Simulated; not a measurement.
# Magnons of CaMn₂Bi₂

CaMn₂Bi₂, trigonal, space group P3̄m1 (No. 164); a = 4.626 Å and c = 7.729 Å. Magnons computed with PBE, from exchange couplings between the atomic moments.

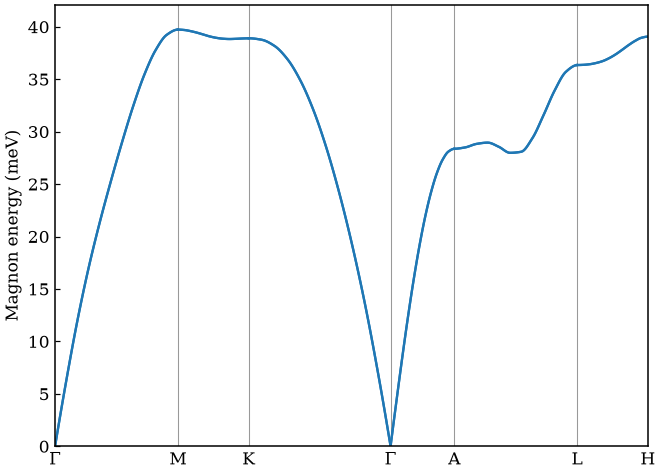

The order computed is antiferromagnetic, with moments of 4.09 μB on Mn. Of the magnetic orders that were compared for this material it has the lowest energy; the real crystal may still order differently. Two branches, one for each magnetic atom of the cell and coinciding, reach up to 39.7 meV, at M. From Γ towards M the energy starts out roughly in proportion to the wavevector, as it should in an antiferromagnet. Spin–orbit coupling, which would open a small gap at Γ, is left out.

The run (SCF, exchange couplings and bands, from a saved state, PBE, spin-polarised, CaMn2Bi2, 5 atoms, k-mesh 12×12×6, cutoff 420 eV) took 31 min on 4 threads of Arm Neoverse V2, shared host. The earlier runs whose files it reads are not counted.
